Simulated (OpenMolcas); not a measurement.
Multiconfigurational calculation, with input and output: Fe³⁺

Fe³⁺, among 6 point charges of −1 e at 2 Å, octahedron (Oh), whose field is part of the energies. Computed at this level: state-averaged SS-CASPT2, IPEA shift 0.25, imaginary shift 0.1 hartree, closed shells 3s 3p correlated, active space 5 electrons in the shell 3d, basis ANO-RCC-VDZP, DKH2 scalar Hamiltonian, spin-orbit coupling by RASSI with atomic mean-field integrals (OpenMolcas).

### The input
```
&GATEWAY
Coord
1

Fe 0.0 0.0 0.0
Basis=ANO-RCC-VDZP
Group=XYZ
NoMove
AngMom=0.0 0.0 0.0
AMFI
XField
3 Angstrom 0
2.000000 0.000000 0.000000 -1.000000
0.000000 2.000000 0.000000 -1.000000
0.000000 0.000000 2.000000 -1.000000
&SEWARD
&RASSCF
FileOrb=start.orb
Symmetry=1
Spin=6
nActEl=5 0 0
Inactive=3 6
Ras2=5 0
CIRoot=1 1 1
SDav=1
CIMx=300
Iter=120 100
PrWF=0.3
OrbListing=Nothing
MaxOrb=0
>>> COPY $Project.JobIph JOB001
&RASSCF
FileOrb=start.orb
Symmetry=1
Spin=4
nActEl=5 0 0
Inactive=3 6
Ras2=5 0
CIRoot=24 24 1
SDav=24
CIMx=300
Iter=120 100
PrWF=0.3
OrbListing=Nothing
MaxOrb=0
>>> COPY $Project.JobIph JOB002
&RASSCF
FileOrb=start.orb
Symmetry=1
Spin=2
nActEl=5 0 0
Inactive=3 6
Ras2=5 0
CIRoot=75 75 1
SDav=75
CIMx=300
Iter=120 100
PrWF=0.3
OrbListing=Nothing
MaxOrb=0
>>> COPY $Project.JobIph JOB003
&RASSI
NrOfJobIphs=3 1 24 75
1
1 2 3 4 5 6 7 8 9 10 11 12 13 14 15 16 17 18 19 20 21 22 23 24
1 2 3 4 5 6 7 8 9 10 11 12 13 14 15 16 17 18 19 20 21 22 23 24 25 26 27
28 29 30 31 32 33 34 35 36 37 38 39 40 41 42 43 44 45 46 47 48 49 50 51
52 53 54 55 56 57 58 59 60 61 62 63 64 65 66 67 68 69 70 71 72 73 74 75
IphNames
JOB001
JOB002
JOB003
EJob
SpinOrbit
DIPRint=1.0
SOCoupling=1000.0
Subsets=2
Property=9
'ANGMOM' 1 'ANGMOM' 2 'ANGMOM' 3 'MLTPL  1' 1 'MLTPL  1' 2 'MLTPL  1' 3
'AMFI' 1 'AMFI' 2 'AMFI' 3
SOProperty=3
'ANGMOM' 1 'ANGMOM' 2 'ANGMOM' 3
>>> COPY JOB001 $Project.JobIph
&CASPT2
Multistate=1 1
Frozen=2 3
IPEA=0.25
Imaginary=0.1
MaxIter=60
WThr=0.0 0.3 0.05
PrWF=0.5
NoMix
>>> COPY JOB002 $Project.JobIph
&CASPT2
Multistate=24 1 2 3 4 5 6 7 8 9 10 11 12 13 14 15 16 17 18 19 20 21 22
23 24
NoMult
Frozen=2 3
IPEA=0.25
Imaginary=0.1
MaxIter=60
WThr=0.0 0.3 0.05
PrWF=0.5
NoMix
>>> COPY JOB003 $Project.JobIph
&CASPT2
Multistate=75 1 2 3 4 5 6 7 8 9 10 11 12 13 14 15 16 17 18 19 20 21 22
23 24 25 26 27 28 29 30 31 32 33 34 35 36 37 38 39 40 41 42 43 44 45 46
47 48 49 50 51 52 53 54 55 56 57 58 59 60 61 62 63 64 65 66 67 68 69 70
71 72 73 74 75
NoMult
Frozen=2 3
IPEA=0.25
Imaginary=0.1
MaxIter=60
WThr=0.0 0.3 0.05
PrWF=0.5
NoMix
```

The file start.orb holds starting orbitals from an earlier step. A driver script formed the levels outside the program, from RASSI's spin-orbit matrix and the CASPT2 energies (for multi-state variants, the effective Hamiltonian), averaged over the components of each term or state. The log and the time are those of the CASPT2 step.

Run as:
```bash
OMP_NUM_THREADS=1 MOLCAS_MEM=1689 MOLCAS_PROJECT=a pymolcas a.inp > a.log  # once for each step of the input, in one work folder
```

### The program's output (extracts)
```
--- CASPT2 ---
Orbital specifications:
      -----------------------

      Symmetry species                           1   2
                                                ag  au
      Frozen orbitals                            2   3
      Inactive orbitals                          1   3
      Active orbitals                            5   0
      Secondary orbitals                         7  13
      Deleted orbitals                           0   0
      Number of basis functions                 15  19
Type of calculation                        SS-CASPT2
      Fock operator                              state-specific
      IPEA shift                                 0.25
      Real shift                                 0.00
      Imaginary shift                            0.10
      The input orbitals will be transformed to quasi-canonical
Reference energy:       -1274.2411927657
      E2 (Non-variational):      -0.2623104762
      Shift correction:          -0.0000712745
      E2 (Variational):          -0.2623817507
      Total energy:           -1274.5035745164
      Residual norm:              0.0000000470
      Reference weight:           0.96180
      Contributions to the CASPT2 correlation energy
      Active & Virtual Only:         -0.0512776122
      One Inactive Excited:          -0.1354165371
      Two Inactive Excited:          -0.0756163270
::    CASPT2 Root  1     Total energy:  -1274.50357452
--- CASPT2 ---
Orbital specifications:
      -----------------------

      Symmetry species                           1   2
                                                ag  au
      Frozen orbitals                            2   3
      Inactive orbitals                          1   3
      Active orbitals                            5   0
      Secondary orbitals                         7  13
      Deleted orbitals                           0   0
      Number of basis functions                 15  19
Type of calculation                        SS-CASPT2
      Fock operator                              state-specific
      IPEA shift                                 0.25
      Real shift                                 0.00
      Imaginary shift                            0.10
      The input orbitals will be transformed to quasi-canonical
Reference energy:       -1274.0728469147
      E2 (Non-variational):      -0.2741810031
      Shift correction:          -0.0000833149
      E2 (Variational):          -0.2742643180
      Total energy:           -1274.3471112327
      Residual norm:              0.0000005303
      Reference weight:           0.95893
      Contributions to the CASPT2 correlation energy
      Active & Virtual Only:         -0.0552714485
      One Inactive Excited:          -0.1432579483
      Two Inactive Excited:          -0.0756516064
Reference energy:       -1274.0728469147
      E2 (Non-variational):      -0.2739885384
      Shift correction:          -0.0000837897
      E2 (Variational):          -0.2740723281
      Total energy:           -1274.3469192428
      Residual norm:              0.0000005434
      Reference weight:           0.95895
      Contributions to the CASPT2 correlation energy
      Active & Virtual Only:         -0.0551838715
      One Inactive Excited:          -0.1431998000
      Two Inactive Excited:          -0.0756048669
::    CASPT2 Root  1     Total energy:  -1274.34711123
::    CASPT2 Root  2     Total energy:  -1274.34691924
::    CASPT2 Root  3     Total energy:  -1274.34703924
::    CASPT2 Root  4     Total energy:  -1274.34569265
::    CASPT2 Root  5     Total energy:  -1274.34558965
::    CASPT2 Root  6     Total energy:  -1274.34566300
::    CASPT2 Root  7     Total energy:  -1274.34499106
::    CASPT2 Root  8     Total energy:  -1274.34496608
::    CASPT2 Root  9     Total energy:  -1274.34418043
::    CASPT2 Root 10     Total energy:  -1274.32603201
::    CASPT2 Root 11     Total energy:  -1274.32653871
::    CASPT2 Root 12     Total energy:  -1274.32644399
::    CASPT2 Root 13     Total energy:  -1274.31451824
::    CASPT2 Root 14     Total energy:  -1274.31454381
::    CASPT2 Root 15     Total energy:  -1274.31454990
::    CASPT2 Root 16     Total energy:  -1274.31329603
::    CASPT2 Root 17     Total energy:  -1274.31328730
::    CASPT2 Root 18     Total energy:  -1274.24590715
::    CASPT2 Root 19     Total energy:  -1274.24590680
::    CASPT2 Root 20     Total energy:  -1274.24590720
::    CASPT2 Root 21     Total energy:  -1274.24337484
::    CASPT2 Root 22     Total energy:  -1274.24306789
::    CASPT2 Root 23     Total energy:  -1274.24307926
::    CASPT2 Root 24     Total energy:  -1274.24311205
--- CASPT2 ---
Orbital specifications:
      -----------------------

      Symmetry species                           1   2
                                                ag  au
      Frozen orbitals                            2   3
      Inactive orbitals                          1   3
      Active orbitals                            5   0
      Secondary orbitals                         7  13
      Deleted orbitals                           0   0
      Number of basis functions                 15  19
Type of calculation                        SS-CASPT2
      Fock operator                              state-specific
      IPEA shift                                 0.25
      Real shift                                 0.00
      Imaginary shift                            0.10
      The input orbitals will be transformed to quasi-canonical
Reference energy:       -1274.0009814042
      E2 (Non-variational):      -0.2732326760
      Shift correction:          -0.0000844015
      E2 (Variational):          -0.2733170775
      Total energy:           -1274.2742984817
      Residual norm:              0.0000002673
      Reference weight:           0.95902
      Contributions to the CASPT2 correlation energy
      Active & Virtual Only:         -0.0526211110
      One Inactive Excited:          -0.1522368054
      Two Inactive Excited:          -0.0683747596
Reference energy:       -1274.0009814042
      E2 (Non-variational):      -0.2731483717
      Shift correction:          -0.0000843028
      E2 (Variational):          -0.2732326745
      Total energy:           -1274.2742140788
      Residual norm:              0.0000002679
      Reference weight:           0.95905
      Contributions to the CASPT2 correlation energy
      Active & Virtual Only:         -0.0525980155
      One Inactive Excited:          -0.1522070763
      Two Inactive Excited:          -0.0683432800
::    CASPT2 Root  1     Total energy:  -1274.27429848
::    CASPT2 Root  2     Total energy:  -1274.27421408
::    CASPT2 Root  3     Total energy:  -1274.27422853
::    CASPT2 Root  4     Total energy:  -1274.27388751
::    CASPT2 Root  5     Total energy:  -1274.27299116
::    CASPT2 Root  6     Total energy:  -1274.27305016
::    CASPT2 Root  7     Total energy:  -1274.27305674
::    CASPT2 Root  8     Total energy:  -1274.27341048
::    CASPT2 Root  9     Total energy:  -1274.27319880
::    CASPT2 Root 10     Total energy:  -1274.27341924
::    CASPT2 Root 11     Total energy:  -1274.27263334
::    CASPT2 Root 12     Total energy:  -1274.27252856
::    CASPT2 Root 13     Total energy:  -1274.27135680
::    CASPT2 Root 14     Total energy:  -1274.26118124
::    CASPT2 Root 15     Total energy:  -1274.26107964
::    CASPT2 Root 16     Total energy:  -1274.26137462
::    CASPT2 Root 17     Total energy:  -1274.25961545
::    CASPT2 Root 18     Total energy:  -1274.25953525
::    CASPT2 Root 19     Total energy:  -1274.25235805
::    CASPT2 Root 20     Total energy:  -1274.25234539
::    CASPT2 Root 21     Total energy:  -1274.25239870
::    CASPT2 Root 22     Total energy:  -1274.24998466
::    CASPT2 Root 23     Total energy:  -1274.24681342
::    CASPT2 Root 24     Total energy:  -1274.24682947
::    CASPT2 Root 25     Total energy:  -1274.24689296
::    CASPT2 Root 26     Total energy:  -1274.22845881
::    CASPT2 Root 27     Total energy:  -1274.22839946
::    CASPT2 Root 28     Total energy:  -1274.22840282
::    CASPT2 Root 29     Total energy:  -1274.22710564
::    CASPT2 Root 30     Total energy:  -1274.22713546
```

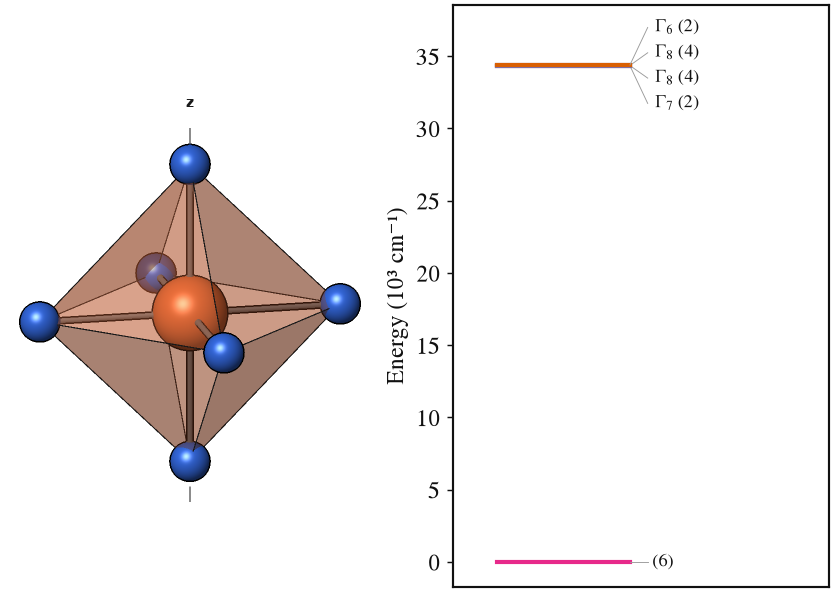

*Fe³⁺ (3d⁵) among 6 point charges of −1 e at 2 Å, arranged as: octahedron (Oh), with its levels. Labels give the representation in O, Td, D4 or D3 as the site allows (double group for half-integer spin) where it could be assigned and, in brackets, the degeneracy; spin-free states, where drawn, share the zero of the spin-orbit levels.*

The ground level is 6-fold degenerate, 100 % from states of spin multiplicity 6. The next level lies at 34,300 cm⁻¹ (Γ₇).

### Summary

- outcome: converged
- energy of the lowest spin-free term: −1274.50357 hartree
- energy of the lowest spin-orbit level: −1274.50372 hartree
- CASPT2 correlation energy: −0.2624 hartree
- largest spread among components of a term: 120.4 cm⁻¹
- lowest reference weight: 0.950
- hardware: 1 CPU thread, shared host
- wall time: 5.4 s

### Remarks

The components of ²E, which symmetry makes degenerate, are split by 120 cm⁻¹ in CASPT2, and those of 7 more by over 50 cm⁻¹. This is an artefact; the levels of such states rest on averages and are uncertain by about as much. Caveats: point charges lack covalency, field too small at true ligand charges; small active space favours high spin, ground spin may be wrong.
